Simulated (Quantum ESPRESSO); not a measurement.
# Carriers in NaYS2, part 4 of 5

Wanted: the gap, valleys, effective masses and constant-relaxation-time transport of NaYS2.

Quantum ESPRESSO 7.5; DFT LDA, scalar-relativistic, plane waves, PseudoDojo norm-conserving pseudopotentials.

So far, gap on the ground-state mesh (eV): step 2 (a first look on a coarse mesh) 2.10; step 3 (ground state) 2.13.

### Step 6. Effective masses

The curvature is taken from levels at small steps around each extremum, in 13 directions and at two step lengths.

bands.in reads:

```
 &control
  verbosity = 'high'
    calculation='bands',
    prefix='x',
    outdir='./tmp',
    pseudo_dir='./pseudo',
 /
 &system
  nbnd = 26
    ibrav=0,
    nat=4,
    ntyp=3,
    ecutwfc=88.0,
    occupations='fixed',
 /
 &electrons
  diago_full_acc = .true.
  diago_thr_init = 1.0d-9
    conv_thr=1.0d-12,
    mixing_beta=0.7,
    electron_maxstep=100,
 /
ATOMIC_SPECIES
 Na     22.9898  Na.upf
 Y      88.9058  Y.upf
 S      32.0600  S.upf
CELL_PARAMETERS angstrom
     1.980199998    1.143269002    6.622333000
    -1.980199998    1.143269002    6.622333000
     0.000000000   -2.286538004    6.622333000
ATOMIC_POSITIONS crystal
 Na     0.000000000   0.000000000   0.000000000
 Y      0.500000000   0.500000000   0.500000000
 S      0.242600000   0.242600000   0.242600000
 S      0.757400000   0.757400000   0.757400000
K_POINTS crystal
 106
   0.000000000 -0.500000000 -0.500000000 1
   0.012606345 -0.512606345 -0.500000000 1
   0.007278277 -0.492721723 -0.514556553 1
   0.042159081 -0.457840919 -0.457840919 1
   0.014060551 -0.503767513 -0.510293037 1
   0.003767513 -0.514060551 -0.489706963 1
   0.038725004 -0.479103060 -0.470189028 1
  -0.020896940 -0.538725004 -0.529810972 1
      [... 98 more points cut here ...]
```

Launch:

```sh
OMP_NUM_THREADS=1 mpirun -n 4 pw.x -nk 4 -in bands.in > bands.out
```

What it wrote:

```text
[banner, memory and clock lines left out]
Program PWSCF v.7.5

     Atomic positions and unit cell read from directory:
     ./tmp/x.save/

     Message from routine setup:
     using ibrav=0 with symmetry is DISCOURAGED, use correct ibrav instead

     G-vector sticks info

     bravais-lattice index     =            0
     lattice parameter (alat)  =      13.2394  a.u.
     unit-cell volume          =     607.0387 (a.u.)^3
     number of atoms/cell      =            4
     number of atomic types    =            3
     number of electrons       =        32.00
     number of Kohn-Sham states=           26
     kinetic-energy cutoff     =      88.0000  Ry
     charge density cutoff     =     352.0000  Ry
     Exchange-correlation= SLA  PW   NOGX NOGC
                           (   1   4   0   0   0   0   0)

     celldm(1)=  13.239356  celldm(2)=   0.000000  celldm(3)=   0.000000
     celldm(4)=   0.000000  celldm(5)=   0.000000  celldm(6)=   0.000000

     crystal axes: (cart. coord. in units of alat)
               a(1) = (   0.282645   0.163185   0.945242 )
               a(2) = (  -0.282645   0.163185   0.945242 )
               a(3) = (   0.000000  -0.326370   0.945242 )

     reciprocal axes: (cart. coord. in units 2 pi/alat)
               b(1) = (  1.769004  1.021335  0.352643 )
               b(2) = ( -1.769004  1.021335  0.352643 )
               b(3) = (  0.000000 -2.042670  0.352643 )

     PseudoPot. # 1 for Na read from file:
     ./pseudo/Na.upf
     Pseudo is Norm-conserving, Zval =  9.0
     Using radial grid of 1968 points,  4 beta functions with:
                l(1) =   0
                l(2) =   0
                l(3) =   1
                l(4) =   1

     PseudoPot. # 2 for Y  read from file:
     ./pseudo/Y.upf
     Pseudo is Norm-conserving + core correction, Zval = 11.0
     Using radial grid of 1724 points,  6 beta functions with:
                l(1) =   0
                l(2) =   0
                l(3) =   1
                l(4) =   1
                l(5) =   2
                l(6) =   2

     PseudoPot. # 3 for S  read from file:
     ./pseudo/S.upf
     Pseudo is Norm-conserving + core correction, Zval =  6.0
     Using radial grid of 1132 points,  6 beta functions with:
                l(1) =   0
                l(2) =   0
                l(3) =   1
                l(4) =   1
                l(5) =   2
                l(6) =   2

     atomic species   valence    mass     pseudopotential
     Na                9.00    22.98980     Na( 1.00)
     Y                11.00    88.90580     Y ( 1.00)
     S                 6.00    32.06000     S ( 1.00)

     12 Sym. Ops., with inversion, found

   Cartesian axes

     site n.     atom                  positions (alat units)
         1        Na     tau(   1) = (   0.0000000   0.0000000   0.0000000  )
         2        Y      tau(   2) = (   0.0000000   0.0000000   1.4178631  )
         3        S      tau(   3) = (   0.0000000  -0.0000000   0.6879472  )
         4        S      tau(   4) = (  -0.0000000  -0.0000000   2.1477790  )

   Crystallographic axes

     site n.     atom                  positions (cryst. coord.)
         1        Na     tau(   1) = (  0.0000000  0.0000000  0.0000000  )
         2        Y      tau(   2) = (  0.5000000  0.5000000  0.5000000  )
         3        S      tau(   3) = (  0.2426000  0.2426000  0.2426000  )
         4        S      tau(   4) = (  0.7574000  0.7574000  0.7574000  )

     number of k points=   106
                       cart. coord. in units 2pi/alat
        k(    1) = (   0.8845022   0.5106676  -0.3526434), wk =   0.0188679
        k(    2) = (   0.9291036   0.5106676  -0.3526434), wk =   0.0188679
        k(    3) = (   0.8845022   0.5552690  -0.3526434), wk =   0.0188679
        k(    4) = (   0.8845022   0.5106676  -0.3080420), wk =   0.0188679
        k(    5) = (   0.9160402   0.5422055  -0.3526434), wk =   0.0188679
        k(    6) = (   0.9160402   0.4791297  -0.3526434), wk =   0.0188679
        [...]

                       cryst. coord.
        k(    1) = (  -0.0000000  -0.5000000  -0.5000000), wk =   0.0188679
        k(    2) = (   0.0126063  -0.5126063  -0.5000000), wk =   0.0188679
        k(    3) = (   0.0072783  -0.4927217  -0.5145566), wk =   0.0188679
        k(    4) = (   0.0421591  -0.4578409  -0.4578409), wk =   0.0188679
        k(    5) = (   0.0140606  -0.5037675  -0.5102930), wk =   0.0188679
        k(    6) = (   0.0037675  -0.5140606  -0.4897070), wk =   0.0188679
        [...]

     Dense  grid:    67803 G-vectors     FFT dimensions: (  80,  80,  80)

     Dynamical RAM for                 wfc:       3.36 MB

     Dynamical RAM for     wfc (w. buffer):       3.36 MB

     Dynamical RAM for           str. fact:       3.10 MB

     Dynamical RAM for           local pot:       0.00 MB

     Dynamical RAM for          nlocal pot:       8.01 MB

     Dynamical RAM for                qrad:       4.52 MB

     Dynamical RAM for          rho,v,vnew:      14.82 MB

     Dynamical RAM for           G-vectors:       4.40 MB

     Dynamical RAM for          h,s,v(r/c):       0.12 MB

     Dynamical RAM for          <psi|beta>:       0.02 MB

     Dynamical RAM for                 psi:       6.71 MB

     Dynamical RAM for                hpsi:       6.71 MB

     Dynamical RAM for      wfcinit/wfcrot:       6.73 MB

     The potential is recalculated from file :
     ./tmp/x.save/charge-density

     Starting wfcs are   23 randomized atomic wfcs +    3 random wfcs

     Band Structure Calculation
     Davidson diagonalization with overlap

     Computing kpt #:     1  of    27 on this pool

     Computing kpt #:     2  of    27 on this pool

     Computing kpt #:     3  of    27 on this pool

     Computing kpt #:     4  of    27 on this pool

     Computing kpt #:     5  of    27 on this pool

     Computing kpt #:     6  of    27 on this pool

     Computing kpt #:     7  of    27 on this pool

     Computing kpt #:     8  of    27 on this pool

     Computing kpt #:     9  of    27 on this pool

     Computing kpt #:    10  of    27 on this pool

     Computing kpt #:    11  of    27 on this pool

     Computing kpt #:    12  of    27 on this pool

     Computing kpt #:    13  of    27 on this pool

     Computing kpt #:    14  of    27 on this pool

     Computing kpt #:    15  of    27 on this pool

     Computing kpt #:    16  of    27 on this pool

[...]
Computing kpt #:    20  of    27 on this pool

     Computing kpt #:    21  of    27 on this pool

     Computing kpt #:    22  of    27 on this pool

     Computing kpt #:    23  of    27 on this pool

     Computing kpt #:    24  of    27 on this pool

     Computing kpt #:    25  of    27 on this pool

     Computing kpt #:    26  of    27 on this pool

     Computing kpt #:    27  of    27 on this pool

     ethr =  1.00E-09,  avg # of iterations = 26.6

     End of band structure calculation

          k = 0.8845 0.5107-0.3526 (  8474 PWs)   bands (ev):

   -44.3100 -35.7446 -16.8360 -16.8213 -16.8207 -15.9748 -15.8261 -15.7778
    -5.3381  -5.0213   2.0721   3.1503   4.0352   4.2116   4.6256   4.6743
     7.6019  10.5671  10.5706  10.7023  11.1519  12.0192  12.9022  13.8448
    14.1415  14.8432

          k = 0.9291 0.5107-0.3526 (  8475 PWs)   bands (ev):

   -44.3100 -35.7446 -16.8360 -16.8213 -16.8207 -15.9738 -15.8263 -15.7779
    -5.3373  -5.0247   2.0812   3.1473   4.0336   4.2112   4.6285   4.6698
     7.6116  10.4580  10.6347  10.7349  11.1704  12.0122  12.8549  13.8896
    14.1562  14.8407

          k = 0.8845 0.5553-0.3526 (  8477 PWs)   bands (ev):

   -44.3100 -35.7446 -16.8360 -16.8213 -16.8207 -15.9741 -15.8261 -15.7785
    -5.3365  -5.0230   2.0791   3.1499   4.0287   4.2122   4.6305   4.6588
     7.6175  10.4734  10.5906  10.7775  11.1614  12.0121  12.8760  13.8743
    14.1479  14.8467

          k = 0.8845 0.5107-0.3080 (  8468 PWs)   bands (ev):

   -44.3100 -35.7446 -16.8360 -16.8213 -16.8207 -15.9748 -15.8261 -15.7778
    -5.3386  -5.0207   2.0762   3.1514   4.0332   4.2037   4.6198   4.6769
     7.6110  10.5575  10.5924  10.7020  11.1623  12.0121  12.9005  13.8280
    14.1589  14.8118

     [... levels at further points cut ...]
          k = 0.0193-0.0193-0.0193 (  8463 PWs)   bands (ev):

   -44.3107 -35.7590 -16.8271 -16.8163 -16.8163 -15.8891 -15.7275 -15.7272
    -6.0131  -5.0549   2.1288   3.8699   3.8738   5.3396   5.4876   5.4944
     8.8519   8.8570   9.2757   9.3908  10.7660  11.2365  11.2542  14.2784
    14.2960  14.6500

     XML data file, pseudopotentials, collected wavefunctions
```

It took 1.7 min on 4 MPI ranks of Arm Neoverse V2, shared host; peak memory 0.1 GiB; 6.9 min of CPU time.

This step gave:

| Item | Value |
| --- | --- |
| gap | 2.104 eV |
| least direct gap at the extrema | 2.928 eV |

Principal masses from central differences at 0.008 and 0.03 1/Å; none where several bands meet, where no mass tensor could be fitted or where the gap at the point is too small for a parabola; 0.04 and 0.08 1/Å away from Γ, extrapolated to zero step, since the plane-wave count jumps with k. Band extrema:

```
      band  point  k1    k2   k3  valleys in the zone  degeneracy  E - E_VBM (eV)  direct gap there (eV)  m1 (m_e)  m2 (m_e)  m3 (m_e)  DOS mass of one valley (m_e)  conductivity mass (m_e)  non-parabolicity (1/eV)
conduction      F   0  -0.5  0.5                    3           1           2.104                  2.928     0.329     0.478      1.94                         0.673                    0.531                        -
   valence      Γ   0     0    0                    1           2               0                  3.355         -         -         -                             -                        -                        -
```

Cartesian directions of the cell. Directional masses, by row:

```
      band  point  branch from the edge  offset from the edge (eV)  m along 100 (m_e)  m along 010 (m_e)  m along 001 (m_e)  m along 110 (m_e)  m along 101 (m_e)  m along 011 (m_e)  m along 111 (m_e)
conduction      F                     1                          0               0.63              0.391              0.665              0.811               1.13              0.606               1.59
   valence      Γ                     1                          0              0.923              0.923                3.2              0.923               1.44               1.62               1.14
   valence      Γ                     2                          0              0.235              0.235                3.2              0.235              0.437              0.423              0.346
```

Band alignment, in eV, zero at the valence-band maximum:

```
              energy (eV)
conduction F         2.10
   valence Γ         0.00
   valence Γ         0.00
```

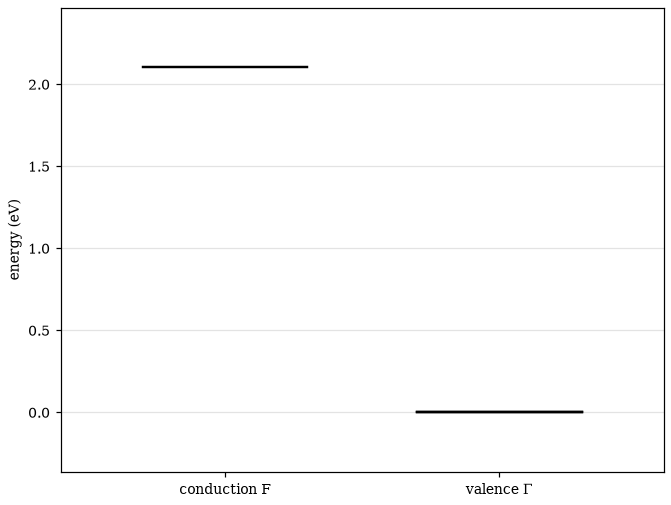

Band alignment.

The refined gap is 2.104 eV, 30 meV under the value on the ground-state mesh, which misses an extremum.

(Part 4 of 5 ends here.)

[Launcher and loader lines and one remark on files are left out of these logs.]

[Logs are printed without paths, hosts, clocks, repeated set-up lines and the standing remarks that a program may print on its own settings, such as how far it seeks lower states.]

[Hosts, paths, dates, database ids (printed as entryN), source tags and the programs' standing remarks are cut or masked in the printed files.]
